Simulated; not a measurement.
# ZrO₂: does the functional matter for S of holes?

ZrO₂ in the tetragonal space group I4₁/amd; a = 3.998 Å and c = 10.654 Å. The same cell, computed in the unnamed code with PBEsol and r²SCAN; rigid bands, constant relaxation time.

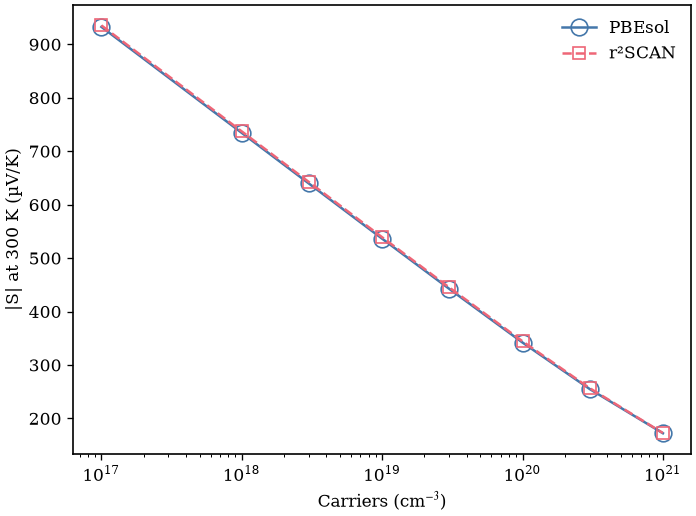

| functional | gap (eV) | |S| at 10²⁰ cm⁻³ (µV/K) |
| --- | --- | --- |
| PBEsol | 3.90 | 342 |
| r²SCAN | 4.53 | 344 |

The gap ranges from 3.90 to 4.53 eV, but |S| of holes at 10²⁰ cm⁻³ differs by only 2 µV/K: with one kind of carrier S depends on the shape of its own band edge, not on the gap. The bands have no spin–orbit coupling, which in a crystal with Zr shifts and splits the band edges somewhat. ZrO₂ normally takes another structure (P2₁/c).

Measured cost of this study's runs, whether or not they are used above (unnamed code, ZrO2, 6 atoms, cutoff 600 eV), all on 4 threads of Intel Xeon Platinum 8259CL at 2.50GHz (Skylake/Cascade Lake), shared host:

| run | level | k-mesh | dense mesh | runs | wall time |
| --- | --- | --- | --- | --- | --- |
| SCF | PBEsol | 6×6×6 | – | 1 | 7.8 s |
| cell relaxation | PBEsol | 8×8×8 | – | 2 | 21 to 23 s each |
| SCF, dense-mesh levels and bands, from a saved state | PBEsol | 8×8×8 | 12×12×12 | 1 | 14 s |
| SCF and states at listed k-points, from a saved state | PBEsol | 8×8×8 | – | 2 | 4.3 to 13 s each |
| SCF | r2SCAN | 8×8×8 | – | 1 | 8.1 s |
| SCF, dense-mesh levels and bands, from a saved state | r2SCAN | 8×8×8 | 12×12×12 | 1 | 16 s |
| SCF and states at listed k-points, from a saved state | r2SCAN | 8×8×8 | – | 2 | 5.8 to 13 s each |

Each time is that of one step. Some steps read the files of earlier runs, which need not all be listed here.
